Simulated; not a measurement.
**C₂H₅NOSi: a spread of methods and bases**

How do the results and run time of C₂H₅NOSi respond when the settings are drawn wide?

Method: the settings change from run to run; program: unnamed code, Gaussian basis.

## (1) The geometry

An earlier PBE0-D4 in a triple-zeta def2 set relaxation fixed the geometry.

SMILES `CO[SiH2]C#N`, 10 atoms, charge 0, spin multiplicity 1.

Atoms are counted from 1 here; the program's logs count them from 0.

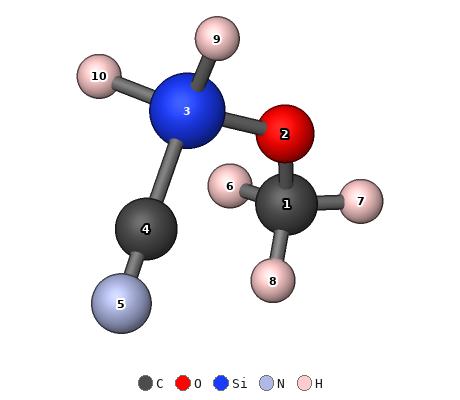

The structure; carbon dark grey, oxygen red, silicon blue, nitrogen light blue, hydrogen pink; atoms are numbered from 1 in the order of the file.

## (2) RPBE/cc-pVTZ-DK

Options: D3(BJ) with three-body dispersion, the search for lower states set to light.

in.yaml

```yaml
crystal:
  periodic: [false, false, false]
  atoms:
    - {symbol: C, position_ang: [-1.256788, 0.507013, -0.785520]}
    - {symbol: O, position_ang: [-0.000523, 0.982103, -0.339984]}
    - {symbol: Si, position_ang: [0.909830, 0.245969, 0.786459]}
    - {symbol: C, position_ang: [1.302382, -1.482235, 0.223400]}
    - {symbol: N, position_ang: [1.515231, -2.554880, -0.138908]}
    - {symbol: H, position_ang: [-1.966509, 0.423165, 0.044081]}
    - {symbol: H, position_ang: [-1.646583, 1.222104, -1.509853]}
    - {symbol: H, position_ang: [-1.158027, -0.469305, -1.269655]}
    - {symbol: H, position_ang: [2.175901, 0.989479, 0.910726]}
    - {symbol: H, position_ang: [0.208384, 0.085389, 2.082155]}
basis:
  gaussian: {orbitals: cc-pVTZ-DK}
hamiltonian: {xc: {name: RPBE}, dispersion: d3bjatm}
scf: {lower_state_search: light}
```

Started as:

```
$ dft run in.yaml --threads 4 --pin off --events-out ev --progress --plain --max-ram 10444MiB
```

What it wrote:

```text
Functional definition: RPBE
  name "RPBE"
  cite "Hammer, Hansen & Nørskov, Phys. Rev. B 59, 7413 (1999) doi:10.1103/PhysRevB.59.7413"
  cite "Perdew, Burke & Ernzerhof, Phys. Rev. Lett. 77, 3865 (1996) doi:10.1103/PhysRevLett.77.3865"
  parameter kappa = 0.804
  parameter beta = 0.06672455060314922
  exchange = rpbe_x(kappa = kappa, mu = beta*pi^2/3)
  correlation = pbe_c(beta = beta)
1244 factors; their error is unknown
mean field evaluation 1: about -13581.6366 eV, gradient 7.1e1 eV
mean field evaluation 2: about -13549.1892 eV, gradient 1.4e2 eV
mean field evaluation 4: about -13591.0552 eV, gradient 1.8e1 eV
mean field evaluation 8: about -13591.7430 eV, gradient 1.3e-1 eV
mean field evaluation 16: about -13591.6962 eV, gradient 1.7e-4 eV
mean field -13591.69616611 eV, -499.4856213221 hartree, gradient 3.5e-5 eV, S^2 0.000000; 0 other end points of the search recorded, 0 dependent functions left out
reference -13591.69620528 eV, -499.4856227613 hartree; 23, 23 occupied and 201, 201 virtual orbitals, 1244 factors
Total energy: -13592.77733094 eV, -499.5253533966 hartree
Relativity: scalar
```

Wall time 2.8 s (4 threads of Arm Neoverse N1, shared host).

## (3) wB97/ANO-RCC-VTZP

This run has finite nuclei, relativity set to scalar.

Edit in.yaml of step 2 so:

```diff
@@ -14,4 +14,4 @@
 basis:
-  gaussian: {orbitals: cc-pVTZ-DK}
-hamiltonian: {xc: {name: RPBE}, dispersion: d3bjatm}
-scf: {lower_state_search: light}
+  gaussian: {orbitals: ANO-RCC-VTZP, nuclear_model: gaussian}
+hamiltonian: {xc: {name: wB97}, pseudopotentials: {relativity: scalar}}
+output: {forces: true}
```

Same command.

What it wrote, cut to the lines that bear on the results:

```text
Functional definition: wB97
  name "wB97"
  cite "Chai & Head-Gordon, J. Chem. Phys. 128, 084106 (2008) doi:10.1063/1.2834918"
  cite "Becke, J. Chem. Phys. 107, 8554 (1997) doi:10.1063/1.475007"
[...]
  # The coefficients of nought are those of the uniform gas.
[...]
      + integral(e_c_pw_opposite_spin*poly(b97_u_opposite, 1, cos1, cos2, cos3, cos4))
1495 factors; their error is unknown
557 factors; integrals over basis functions are off by at most 3.8e-5 eV
[...]
mean field -13591.76483916 eV, -499.4881450101 hartree, gradient 6.9e-5 eV, S^2 0.000000; 0 other end points of the search recorded, 0 dependent functions left out
[...]
reference -13591.76482251 eV, -499.4881443980 hartree; 23, 23 occupied and 201, 201 virtual orbitals, 1495 factors
Total energy: -13591.76482251 eV, -499.4881443980 hartree
Relativity: scalar
Atom 0 at    -1.256788     0.507013    -0.785520 Å, force    -0.208702    -0.036080    -0.097356 eV/Å
Atom 1 at    -0.000523     0.982103    -0.339984 Å, force     0.005828     0.172190    -0.126488 eV/Å
Atom 2 at     0.909830     0.245969     0.786459 Å, force     0.218019     0.091088     0.347560 eV/Å
Atom 3 at     1.302382    -1.482235     0.223400 Å, force     0.047647    -0.340676    -0.139546 eV/Å
Atom 4 at     1.515231    -2.554880    -0.138908 Å, force    -0.031270     0.172443     0.063445 eV/Å
Atom 5 at    -1.966509     0.423165     0.044081 Å, force     0.007111     0.005826     0.020462 eV/Å
Atom 6 at    -1.646583     1.222104    -1.509853 Å, force    -0.008641    -0.014896     0.003513 eV/Å
Atom 7 at    -1.158027    -0.469305    -1.269655 Å, force     0.019276    -0.017449    -0.005367 eV/Å
Atom 8 at     2.175901     0.989479     0.910726 Å, force    -0.062408    -0.044051     0.004265 eV/Å
Atom 9 at     0.208384     0.085389     2.082155 Å, force     0.013139     0.011604    -0.070487 eV/Å
Dipole moment:    -0.376450     0.528190     0.176065 e Å
```

Run time: 24 s. Hardware: 4 threads of Arm Neoverse N1, shared host; peak memory 0.69 GiB.

Largest force 0.420 eV/Å, dipole 3.23 D.

## (4) SPW92/aug-cc-pVTZ

Set apart from the defaults: multiplicity 3, atoms shaken by 0.08 Å.

in.yaml

```yaml
crystal:
  periodic: [false, false, false]
  atoms:
    - {symbol: C, position_ang: [-1.266752, 0.399052, -0.829441]}
    - {symbol: O, position_ang: [0.126614, 0.995248, -0.262129]}
    - {symbol: Si, position_ang: [0.841885, 0.337227, 0.770297]}
    - {symbol: C, position_ang: [1.278325, -1.502462, 0.083615]}
    - {symbol: N, position_ang: [1.542943, -2.596285, -0.153078]}
    - {symbol: H, position_ang: [-2.077712, 0.455945, 0.179478]}
    - {symbol: H, position_ang: [-1.820327, 1.330961, -1.462999]}
    - {symbol: H, position_ang: [-1.128576, -0.581486, -1.127098]}
    - {symbol: H, position_ang: [2.180137, 0.922793, 0.820042]}
    - {symbol: H, position_ang: [0.297907, 0.137849, 2.096077]}
basis:
  gaussian: {orbitals: aug-cc-pVTZ}
magnetization: {spin_polarized: true, initial_magnetization: 2}
hamiltonian: {xc: {name: SPW92}}
output: {forces: true}
```

The command is unchanged.

What it wrote, cut to the lines that bear on the results:

```text
Functional definition: SPW92
  name "SPW92"
  cite "Dirac, Proc. Camb. Phil. Soc. 26, 376 (1930) doi:10.1017/S0305004100016108"
  cite "Slater, Phys. Rev. 81, 385 (1951) doi:10.1103/PhysRev.81.385"
  cite "Perdew & Wang, Phys. Rev. B 45, 13244 (1992) doi:10.1103/PhysRevB.45.13244"
[...]
1472 factors; their error is unknown
[...]
mean field -13485.73147132 eV, -495.5914906138 hartree, gradient 3.2e-6 eV, S^2 2.002226; 10 other end points of the search recorded, 0 dependent functions left out
[...]
reference -13485.73154655 eV, -495.5914933787 hartree; 24, 22 occupied and 325, 327 virtual orbitals, 1472 factors
Total energy: -13485.73154655 eV, -495.5914933787 hartree
Atom 0 at    -1.266752     0.399052    -0.829441 Å, force    -3.793495     5.227085     1.905969 eV/Å
Atom 1 at     0.126614     0.995248    -0.262129 Å, force    -8.427251     6.004467    -9.263333 eV/Å
Atom 2 at     0.841885     0.337227     0.770297 Å, force     8.627150    -7.738540     7.223206 eV/Å
Atom 3 at     1.278325    -1.502462     0.083615 Å, force    -2.137181     4.545172     1.463394 eV/Å
Atom 4 at     1.542943    -2.596285    -0.153078 Å, force     1.093194    -3.070319    -0.677013 eV/Å
Atom 5 at    -2.077712     0.455945     0.179478 Å, force     2.358100    -0.317903    -2.153811 eV/Å
Atom 6 at    -1.820327     1.330961    -1.462999 Å, force     1.967799    -2.774343     1.072922 eV/Å
Atom 7 at    -1.128576    -0.581486    -1.127098 Å, force     0.206538    -2.048808    -1.093934 eV/Å
Atom 8 at     2.180137     0.922793     0.820042 Å, force     0.674364     0.386645     0.423060 eV/Å
Atom 9 at     0.297907     0.137849     2.096077 Å, force    -0.569219    -0.213455     1.099542 eV/Å
Dipole moment:    -0.630724     0.506513     0.122819 e Å
```

Run time: 48 s. Hardware: 4 threads of Arm Neoverse N1, shared host; peak memory 1.8 GiB.

Largest force 13.888 eV/Å, dipole 3.93 D, ⟨S²⟩ 2.002.

## (5) revPBE0/aug-pcseg-2

Options: unrestricted orbitals, coordinates scaled by 1.05, D3(BJ) dispersion, the search for lower states set to full.

in.yaml

```yaml
crystal:
  periodic: [false, false, false]
  atoms:
    - {symbol: C, position_ang: [-1.319627, 0.532363, -0.824796]}
    - {symbol: O, position_ang: [-0.000549, 1.031209, -0.356983]}
    - {symbol: Si, position_ang: [0.955322, 0.258267, 0.825782]}
    - {symbol: C, position_ang: [1.367501, -1.556347, 0.234570]}
    - {symbol: N, position_ang: [1.590992, -2.682624, -0.145853]}
    - {symbol: H, position_ang: [-2.064834, 0.444323, 0.046285]}
    - {symbol: H, position_ang: [-1.728912, 1.283210, -1.585346]}
    - {symbol: H, position_ang: [-1.215928, -0.492770, -1.333138]}
    - {symbol: H, position_ang: [2.284696, 1.038953, 0.956262]}
    - {symbol: H, position_ang: [0.218803, 0.089658, 2.186263]}
basis:
  gaussian: {orbitals: aug-pcseg-2}
magnetization: {spin_polarized: true, initial_magnetization: 0}
hamiltonian: {xc: {name: revPBE0}, dispersion: d3bj}
scf: {lower_state_search: full}
output: {forces: true}
```

The command is unchanged.

What it wrote, cut to the lines that bear on the results:

```text
Functional definition: revPBE0
  name "revPBE0"
  cite "Zhang & Yang, Phys. Rev. Lett. 80, 890 (1998) doi:10.1103/PhysRevLett.80.890"
  cite "Adamo & Barone, J. Chem. Phys. 110, 6158 (1999) doi:10.1063/1.478522"
  cite "Perdew, Burke & Ernzerhof, Phys. Rev. Lett. 77, 3865 (1996) doi:10.1103/PhysRevLett.77.3865"
[...]
1432 factors; their error is unknown
[...]
mean field -13568.20389607 eV, -498.6222963216 hartree, gradient 3.8e-5 eV, S^2 0.000000; 0 other end points of the search recorded, 0 dependent functions left out
[...]
reference -13568.20395762 eV, -498.6222985836 hartree; 23, 23 occupied and 326, 326 virtual orbitals, 1432 factors
Total energy: -13568.61157495 eV, -498.6372782441 hartree
Atom 0 at    -1.319627     0.532363    -0.824796 Å, force     0.018853    -0.139727     0.095197 eV/Å
Atom 1 at    -0.000549     1.031209    -0.356983 Å, force    -0.425771    -1.417580     0.752211 eV/Å
Atom 2 at     0.955322     0.258267     0.825782 Å, force    -0.639163     0.073824    -0.759083 eV/Å
Atom 3 at     1.367501    -1.556347     0.234570 Å, force     0.738060    -3.944260    -1.375076 eV/Å
Atom 4 at     1.590992    -2.682624    -0.145853 Å, force    -1.052661     5.296432     1.792460 eV/Å
Atom 5 at    -2.064834     0.444323     0.046285 Å, force     1.151989     0.156132    -1.187890 eV/Å
Atom 6 at    -1.728912     1.283210    -1.585346 Å, force     0.750554    -1.005493     1.146056 eV/Å
Atom 7 at    -1.215928    -0.492770    -1.333138 Å, force    -0.038781     1.483663     0.766401 eV/Å
Atom 8 at     2.284696     1.038953     0.956262 Å, force    -1.062280    -0.614140    -0.161330 eV/Å
Atom 9 at     0.218803     0.089658     2.186263 Å, force     0.559199     0.111150    -1.068945 eV/Å
Dipole moment:    -0.392126     0.569679     0.201803 e Å
```

Wall time 24 s (4 threads of Arm Neoverse N1, shared host); peak memory 1.4 GiB.

Largest force 5.690 eV/Å, dipole 3.46 D, ⟨S²⟩ 0.000.

## (6) CCSD(T)/STO-3G

Options: unrestricted orbitals, high accuracy, the search for lower states set to full.

in.yaml

```yaml
crystal:
  periodic: [false, false, false]
  atoms:
    - {symbol: C, position_ang: [-1.256788, 0.507013, -0.785520]}
    - {symbol: O, position_ang: [-0.000523, 0.982103, -0.339984]}
    - {symbol: Si, position_ang: [0.909830, 0.245969, 0.786459]}
    - {symbol: C, position_ang: [1.302382, -1.482235, 0.223400]}
    - {symbol: N, position_ang: [1.515231, -2.554880, -0.138908]}
    - {symbol: H, position_ang: [-1.966509, 0.423165, 0.044081]}
    - {symbol: H, position_ang: [-1.646583, 1.222104, -1.509853]}
    - {symbol: H, position_ang: [-1.158027, -0.469305, -1.269655]}
    - {symbol: H, position_ang: [2.175901, 0.989479, 0.910726]}
    - {symbol: H, position_ang: [0.208384, 0.085389, 2.082155]}
basis:
  gaussian: {orbitals: STO-3G}
magnetization: {spin_polarized: true, initial_magnetization: 0}
hamiltonian: {xc: {name: HF}}
correlation: {method: ccsd_t}
accuracy: high
scf: {lower_state_search: full}
```

Same command.

What it wrote, cut to the lines that bear on the results:

```text
Functional definition: HF
  name "HF"
  cite "Fock, Z. Phys. 61, 126 (1930) doi:10.1007/BF01340294"
  parent pbe
[...]
699 factors; integrals over basis functions are off by at most 3.1e-8 eV
[...]
mean field -13358.63447213 eV, -490.9207620429 hartree, gradient 2.1e-8 eV, S^2 0.000000; 2 other end points of the search recorded, 0 dependent functions left out
9 core orbitals not correlated: weight in the atoms' cores, before any rotation towards them, 1.000 or more for the frozen orbitals, at most 0.000 for the correlated occupied ones
reference -13358.63447213 eV, -490.9207620429 hartree; 14, 14 occupied and 11, 11 virtual orbitals, 699 factors
second order -7.43383485 eV of doubles, -0.00000000 eV of singles
cycle   1  -7.97039477 eV  change   -5.4e-1 eV  update   8.9e-2
[...]
cycle  21  -8.56539326 eV  change    1.5e-9 eV  update   1.9e-9
perturbative correction -0.11671632 eV, -0.0042892458 hartree
Total energy: -13367.31658171 eV, -491.2398236852 hartree
```

Run time: 1.2 s. Hardware: 4 threads of Arm Neoverse N1, shared host.

⟨S²⟩ 0.000, T1 0.008.

(Part 1 of 2 ends here.)
